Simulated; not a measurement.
**Geometry relaxation, with input and output: CH4AlFS (part 1 of 2)**

System: CH4AlFS.
Method: RKS PBE0-D4/def2-TZVP.

Figures and captions count atoms from 1; the log counts them from 0 in places.

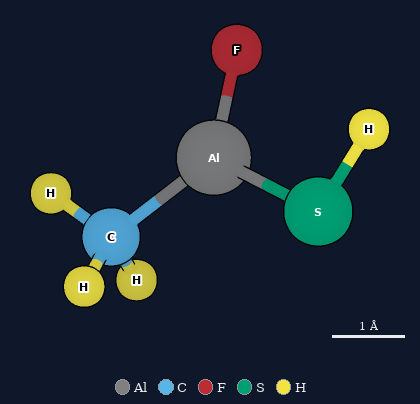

The starting structure (ball-and-stick view, seen at a tilt). Sticks mark near contacts.

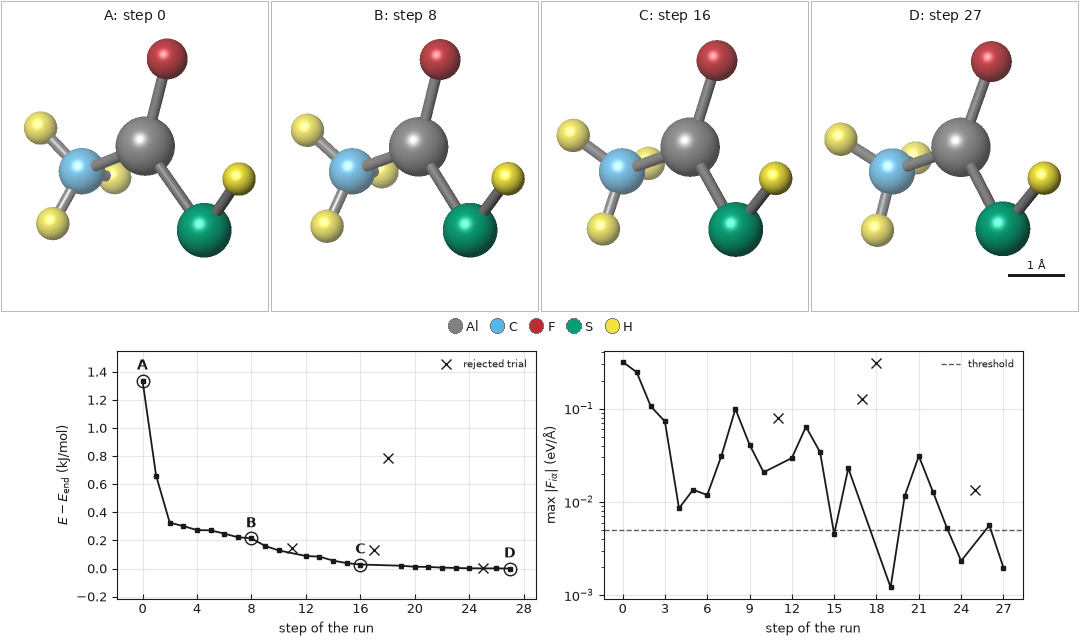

Frames of the relaxation (ball-and-stick view, seen at a tilt) above the curves, on which the letters mark them (the first geometry is step 0 here and step 1 in the log).

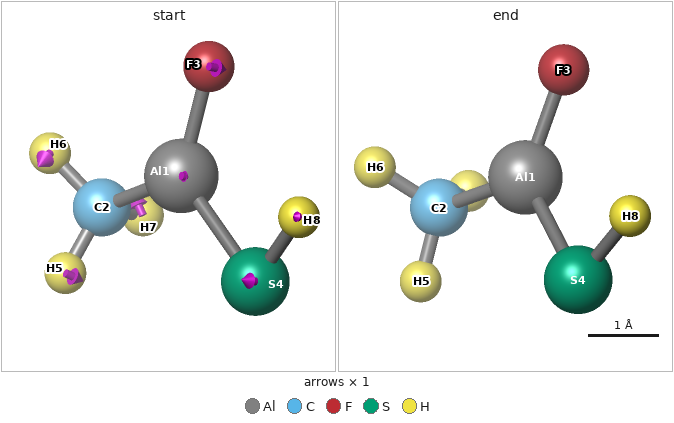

Before (left) and after (right) the relaxation, at one scale (ball-and-stick view, seen at a tilt). The pink arrows give the displacements, at true length. The largest moves after the best rigid fit, 0.39 Å, are those of H6 and H7. Largest moves by element: H 0.39 Å, F 0.34 Å, S 0.27 Å, Al 0.13 Å, C 0.01 Å. Among the contacts that change: Al1–S4 2.184 → 2.177 Å. The energy falls by 1.34 kJ/mol in 27 geometry steps. Largest force component: 0.32 eV/Å at the start, 0.002 eV/Å at the end. The line search rejected the trial steps at points 11, 17, 18, 25 (counted from 0) and went back. (Atoms are counted from 1 in the order of the input.)

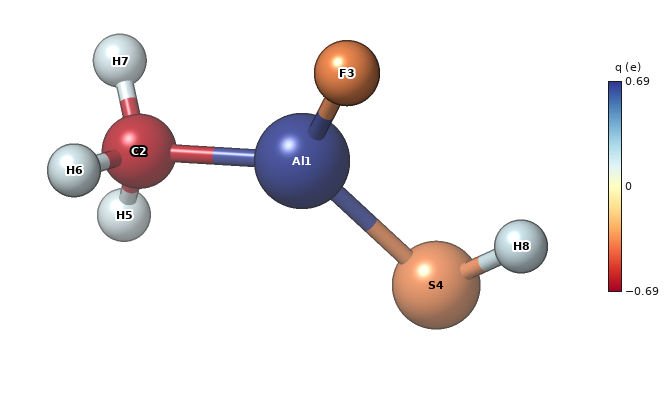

Mulliken charges, as the colour of each atom (ball-and-stick view, seen at a tilt; atoms are numbered from 1 in the order of the input). By element: Al +0.66, C −0.61, F −0.34, S −0.35 and H +0.15 to +0.18 e.

The input and output of the run follow.

The input:
```yaml
crystal:
  periodic: [false, false, false]
  atoms:
    - {symbol: Al, position_ang: [-1.135966, 0.220732, -0.251423]}
    - {symbol: C, position_ang: [-0.361193, -0.751049, -1.731585]}
    - {symbol: F, position_ang: [-1.912073, -0.561723, 0.983768]}
    - {symbol: S, position_ang: [-1.290052, 2.399022, -0.239800]}
    - {symbol: H, position_ang: [0.465834, -0.197198, -2.183097]}
    - {symbol: H, position_ang: [0.008794, -1.730277, -1.418971]}
    - {symbol: H, position_ang: [-1.108170, -0.916119, -2.514116]}
    - {symbol: H, position_ang: [-1.955311, 2.406451, 0.928666]}
basis:
  gaussian: {orbitals: def2-TZVP}
hamiltonian: {xc: pbe0, dispersion: d4}
relax: {f_tol: 0.005, max_steps: 200}
```

Command:
```bash
dft run in.yaml --threads 8 --pin off --events-out ev --progress --plain --max-ram 19148MiB
```

Output:
```
Functional definition: PBE0
  name "PBE0"
  cite "Adamo & Barone, J. Chem. Phys. 110, 6158 (1999) doi:10.1063/1.478522"
  cite "Perdew, Burke & Ernzerhof, Phys. Rev. Lett. 77, 3865 (1996) doi:10.1103/PhysRevLett.77.3865"
  parent pbe
  parameter a = 0.25
  parameter kappa = 0.804
  parameter beta = 0.06672455060314922
  exchange = (1 - a)*pbe_x(kappa = kappa, mu = beta*pi^2/3) + a*exact_x
  correlation = pbe_c(beta = beta)
1062 factors; their error is unknown
mean field evaluation 1: about -21238.7924 eV, gradient 6.2e1 eV
mean field evaluation 2: about -21233.8379 eV, gradient 8.0e1 eV
mean field evaluation 4: about -21246.4238 eV, gradient 3.5e0 eV
mean field evaluation 8: about -21246.4497 eV, gradient 4.2e-2 eV
mean field evaluation 16: about -21246.4922 eV, gradient 1.5e-5 eV
mean field -21246.49221603 eV, -780.7941875493 hartree, gradient 1.5e-5 eV, S^2 0.000000; 0 other end points of the search recorded, 0 dependent functions left out
the calculation of the forces begins
reference -21246.49224587 eV, -780.7941886460 hartree; 24, 24 occupied and 136, 136 virtual orbitals, 1062 factors
relax step   1: F+E_penalty+E_count = -21246.61437655 eV  Δ(F+E_penalty+E_count) = +0.000e0 eV  max|allowed force component| = 3.180e-1 eV/Å  Δτ_max = 0.0000 Å  (27 SCF iters, accepted)
these checks for a lower state are left out or cut short: starts, cluster_reference, orbital_swaps, neighbouring_geometries, increment
1062 factors; their error is unknown
mean field -21246.49940076 eV, -780.7944515836 hartree, gradient 1.4e-5 eV, S^2 0.000000; 0 other end points of the search recorded, 0 dependent functions left out
[... from here on the field's lines of each further geometry are left out, up to the last ...]
relax step   2: F+E_penalty+E_count = -21246.62139624 eV  Δ(F+E_penalty+E_count) = -7.020e-3 eV  max|allowed force component| = 2.460e-1 eV/Å  Δτ_max = 0.0868 Å  (30 SCF iters, accepted)
relax step   3: F+E_penalty+E_count = -21246.62486215 eV  Δ(F+E_penalty+E_count) = -3.466e-3 eV  max|allowed force component| = 1.057e-1 eV/Å  Δτ_max = 0.0292 Å  (30 SCF iters, accepted)
relax step   4: F+E_penalty+E_count = -21246.62511390 eV  Δ(F+E_penalty+E_count) = -2.517e-4 eV  max|allowed force component| = 7.293e-2 eV/Å  Δτ_max = 0.0021 Å  (23 SCF iters, accepted)
relax step   5: F+E_penalty+E_count = -21246.62540772 eV  Δ(F+E_penalty+E_count) = -2.938e-4 eV  max|allowed force component| = 8.525e-3 eV/Å  Δτ_max = 0.0052 Å  (30 SCF iters, accepted)
relax step   6: F+E_penalty+E_count = -21246.62542791 eV  Δ(F+E_penalty+E_count) = -2.019e-5 eV  max|allowed force component| = 1.353e-2 eV/Å  Δτ_max = 0.0045 Å  (31 SCF iters, accepted)
relax step   7: F+E_penalty+E_count = -21246.62566531 eV  Δ(F+E_penalty+E_count) = -2.374e-4 eV  max|allowed force component| = 1.184e-2 eV/Å  Δτ_max = 0.0287 Å  (29 SCF iters, accepted)
relax step   8: F+E_penalty+E_count = -21246.62593702 eV  Δ(F+E_penalty+E_count) = -2.717e-4 eV  max|allowed force component| = 3.094e-2 eV/Å  Δτ_max = 0.0376 Å  (28 SCF iters, accepted)
relax step   9: F+E_penalty+E_count = -21246.62601915 eV  Δ(F+E_penalty+E_count) = -8.213e-5 eV  max|allowed force component| = 9.917e-2 eV/Å  Δτ_max = 0.0612 Å  (28 SCF iters, accepted)
relax step  10: F+E_penalty+E_count = -21246.62657477 eV  Δ(F+E_penalty+E_count) = -5.556e-4 eV  max|allowed force component| = 4.115e-2 eV/Å  Δτ_max = 0.0093 Å  (31 SCF iters, accepted)
relax step  11: F+E_penalty+E_count = -21246.62690841 eV  Δ(F+E_penalty+E_count) = -3.336e-4 eV  max|allowed force component| = 2.078e-2 eV/Å  Δτ_max = 0.0269 Å  (29 SCF iters, accepted)
relax step  12: F+E_penalty+E_count = -21246.62671654 eV  Δ(F+E_penalty+E_count) = +1.919e-4 eV  max|allowed force component| = 7.868e-2 eV/Å  Δτ_max = 0.1035 Å  (30 SCF iters, rejected (line search))
relax step  13: F+E_penalty+E_count = -21246.62732093 eV  Δ(F+E_penalty+E_count) = -4.125e-4 eV  max|allowed force component| = 2.958e-2 eV/Å  Δτ_max = 0.0506 Å  (28 SCF iters, accepted)
relax step  14: F+E_penalty+E_count = -21246.62736957 eV  Δ(F+E_penalty+E_count) = -4.864e-5 eV  max|allowed force component| = 6.392e-2 eV/Å  Δτ_max = 0.0583 Å  (29 SCF iters, accepted)
relax step  15: F+E_penalty+E_count = -21246.62765702 eV  Δ(F+E_penalty+E_count) = -2.874e-4 eV  max|allowed force component| = 3.417e-2 eV/Å  Δτ_max = 0.0084 Å  (30 SCF iters, accepted)
relax step  16: F+E_penalty+E_count = -21246.62784734 eV  Δ(F+E_penalty+E_count) = -1.903e-4 eV  max|allowed force component| = 4.512e-3 eV/Å  Δτ_max = 0.0140 Å  (30 SCF iters, accepted)
relax step  17: F+E_penalty+E_count = -21246.62794856 eV  Δ(F+E_penalty+E_count) = -1.012e-4 eV  max|allowed force component| = 2.296e-2 eV/Å  Δτ_max = 0.0282 Å  (29 SCF iters, accepted)
relax step  18: F+E_penalty+E_count = -21246.62689783 eV  Δ(F+E_penalty+E_count) = +1.051e-3 eV  max|allowed force component| = 1.263e-1 eV/Å  Δτ_max = 0.0928 Å  (30 SCF iters, rejected (line search))
relax step  19: F+E_penalty+E_count = -21246.62007102 eV  Δ(F+E_penalty+E_count) = +7.878e-3 eV  max|allowed force component| = 3.061e-1 eV/Å  Δτ_max = 0.0464 Å  (29 SCF iters, rejected (line search))
relax step  20: F+E_penalty+E_count = -21246.62803841 eV  Δ(F+E_penalty+E_count) = -8.985e-5 eV  max|allowed force component| = 1.215e-3 eV/Å  Δτ_max = 0.0115 Å  (31 SCF iters, accepted)
relax step  21: F+E_penalty+E_count = -21246.62811518 eV  Δ(F+E_penalty+E_count) = -7.678e-5 eV  max|allowed force component| = 1.158e-2 eV/Å  Δτ_max = 0.0225 Å  (30 SCF iters, accepted)
relax step  22: F+E_penalty+E_count = -21246.62812487 eV  Δ(F+E_penalty+E_count) = -9.691e-6 eV  max|allowed force component| = 3.100e-2 eV/Å  Δτ_max = 0.0388 Å  (29 SCF iters, accepted)
relax step  23: F+E_penalty+E_count = -21246.62817890 eV  Δ(F+E_penalty+E_count) = -5.403e-5 eV  max|allowed force component| = 1.286e-2 eV/Å  Δτ_max = 0.0120 Å  (30 SCF iters, accepted)
relax step  24: F+E_penalty+E_count = -21246.62820123 eV  Δ(F+E_penalty+E_count) = -2.233e-5 eV  max|allowed force component| = 5.226e-3 eV/Å  Δτ_max = 0.0049 Å  (31 SCF iters, accepted)
relax step  25: F+E_penalty+E_count = -21246.62822934 eV  Δ(F+E_penalty+E_count) = -2.811e-5 eV  max|allowed force component| = 2.332e-3 eV/Å  Δτ_max = 0.0162 Å  (30 SCF iters, accepted)
relax step  26: F+E_penalty+E_count = -21246.62820935 eV  Δ(F+E_penalty+E_count) = +1.998e-5 eV  max|allowed force component| = 1.332e-2 eV/Å  Δτ_max = 0.0324 Å  (29 SCF iters, rejected (line search))
relax step  27: F+E_penalty+E_count = -21246.62823550 eV  Δ(F+E_penalty+E_count) = -6.160e-6 eV  max|allowed force component| = 5.605e-3 eV/Å  Δτ_max = 0.0162 Å  (30 SCF iters, accepted)
the calculation of the forces begins
reference -21246.50618660 eV, -780.7947009583 hartree; 24, 24 occupied and 136, 136 virtual orbitals, 1062 factors
relax step  28: F+E_penalty+E_count = -21246.62824365 eV  Δ(F+E_penalty+E_count) = -8.151e-6 eV  max|allowed force component| = 1.975e-3 eV/Å  Δτ_max = 0.0108 Å  (30 SCF iters, accepted)
1062 factors; their error is unknown
mean field evaluation 224: about -21246.5062 eV, gradient 1.5e-5 eV
mean field -21246.50615663 eV, -780.7946998570 hartree, gradient 2.8e-5 eV, S^2 0.000000; 1 other end points of the search recorded, 0 dependent functions left out
the calculation of the forces begins
reference -21246.50618660 eV, -780.7947009583 hartree; 24, 24 occupied and 136, 136 virtual orbitals, 1062 factors
Total energy: -21246.62827362 eV, -780.7991875735 hartree
Atom 0 at    -1.243148     0.236356    -0.325510 Å, force    -0.000916    -0.000540    -0.000111 eV/Å
Atom 1 at    -0.362987    -0.747323    -1.735953 Å, force     0.000804    -0.001028    -0.000772 eV/Å
Atom 2 at    -2.191218    -0.540932     0.781835 Å, force     0.000211    -0.000512     0.000042 eV/Å
Atom 3 at    -1.064916     2.392296    -0.083875 Å, force     0.001389     0.001126    -0.001349 eV/Å
Atom 4 at     0.222443    -0.090660    -2.383318 Å, force    -0.000801    -0.001605     0.000859 eV/Å
Atom 5 at     0.309141    -1.503946    -1.320997 Å, force    -0.001682     0.001975    -0.001049 eV/Å
Atom 6 at    -1.093498    -1.274349    -2.356436 Å, force     0.001688     0.001363     0.001583 eV/Å
Atom 7 at    -1.863955     2.398397     0.997697 Å, force    -0.000693    -0.000777     0.000797 eV/Å
Dipole moment:     0.120253    -0.090365    -0.182574 e Å
```

Trajectory as extended XYZ (Å, eV, eV/Å), 28 frames, from step=1 to step=28:
```
8
Properties=species:S:1:pos:R:3:forces:R:3 step=1 energy=-21246.61438
Al   -1.1360    0.2207   -0.2514   -0.3180   0.0591  -0.0985
C    -0.3612   -0.7510   -1.7316    0.1262  -0.0130   0.0692
F    -1.9121   -0.5617    0.9838    0.1400   0.0371  -0.0248
S    -1.2901    2.3990   -0.2398    0.0842  -0.0834   0.0459
H     0.4658   -0.1972   -2.1831   -0.0016  -0.0095  -0.0068
H     0.0088   -1.7303   -1.4190    0.0063  -0.0070  -0.0180
H    -1.1082   -0.9161   -2.5141   -0.0282   0.0177   0.0338
H    -1.9553    2.4065    0.9287   -0.0090  -0.0009  -0.0009
8
Properties=species:S:1:pos:R:3:forces:R:3 step=2 energy=-21246.62140
Al   -1.2099    0.2259   -0.2967    0.0691  -0.0816   0.2460
C    -0.3645   -0.7530   -1.7346   -0.0524   0.0063  -0.0206
F    -1.8584   -0.5641    1.0121    0.0468   0.1178  -0.2086
S    -1.2947    2.4038   -0.2383   -0.0293  -0.0504  -0.0156
H     0.4823   -0.2036   -2.1551   -0.0414   0.0105   0.0133
H    -0.0122   -1.7350   -1.4095   -0.0274   0.0230   0.0176
H    -1.0854   -0.9119   -2.5430    0.0360  -0.0224  -0.0310
H    -1.9454    2.4076    0.9385   -0.0013  -0.0031  -0.0011
8
Properties=species:S:1:pos:R:3:forces:R:3 step=3 energy=-21246.62486
Al   -1.1848    0.2251   -0.2819   -0.0472  -0.0288   0.0928
C    -0.3640   -0.7522   -1.7338    0.0027   0.0012   0.0093
F    -1.8754   -0.5622    1.0019    0.0585   0.0659  -0.1057
S    -1.2916    2.4020   -0.2377    0.0069  -0.0421   0.0044
H     0.4759   -0.2009   -2.1645   -0.0177   0.0032   0.0025
H    -0.0058   -1.7327   -1.4112   -0.0099   0.0088   0.0055
H    -1.0925   -0.9147   -2.5344    0.0098  -0.0072  -0.0081
H    -1.9498    2.4055    0.9349   -0.0030  -0.0010  -0.0005
8
Properties=species:S:1:pos:R:3:forces:R:3 step=4 energy=-21246.62511
Al   -1.1833    0.2254   -0.2813   -0.0428  -0.0203   0.0600
C    -0.3645   -0.7521   -1.7338    0.0030   0.0009   0.0079
F    -1.8758   -0.5608    1.0003    0.0441   0.0453  -0.0729
S    -1.2902    2.4013   -0.2368    0.0079  -0.0278   0.0051
H     0.4745   -0.2002   -2.1651   -0.0113   0.0020   0.0006
H    -0.0056   -1.7318   -1.4100   -0.0053   0.0056   0.0037
H    -1.0925   -0.9162   -2.5345    0.0066  -0.0052  -0.0039
H    -1.9507    2.4043    0.9346   -0.0023  -0.0005  -0.0005
8
Properties=species:S:1:pos:R:3:forces:R:3 step=5 energy=-21246.62541
Al   -1.1846    0.2265   -0.2827   -0.0085  -0.0032  -0.0031
C    -0.3659   -0.7519   -1.7339   -0.0044   0.0011  -0.0012
F    -1.8747   -0.5581    0.9970    0.0024  -0.0011  -0.0008
S    -1.2869    2.4003   -0.2342    0.0043   0.0051   0.0035
H     0.4715   -0.1982   -2.1656    0.0009   0.0004  -0.0021
H    -0.0051   -1.7294   -1.4062    0.0032   0.0000   0.0014
H    -1.0913   -0.9210   -2.5359    0.0025  -0.0026   0.0030
H    -1.9513    2.4016    0.9350   -0.0004   0.0003  -0.0007
8
Properties=species:S:1:pos:R:3:forces:R:3 step=6 energy=-21246.62543
Al   -1.1846    0.2263   -0.2833   -0.0123  -0.0041   0.0023
C    -0.3656   -0.7520   -1.7343   -0.0027   0.0027   0.0089
F    -1.8779   -0.5586    0.9945    0.0025  -0.0039  -0.0002
S    -1.2849    2.4000   -0.2314    0.0083   0.0135  -0.0037
H     0.4695   -0.1975   -2.1686    0.0076   0.0071  -0.0060
H    -0.0015   -1.7278   -1.4055    0.0046  -0.0055   0.0056
H    -1.0917   -0.9252   -2.5342   -0.0072  -0.0033  -0.0072
H    -1.9515    2.4046    0.9364   -0.0006  -0.0065   0.0003
```

Run time: the PBE0-D4/def2-TZVP relaxation behind this (8 atoms in its input) took 26 s (wall time) on 8 threads of Arm Neoverse V2. The host was shared, and the program was a development build.
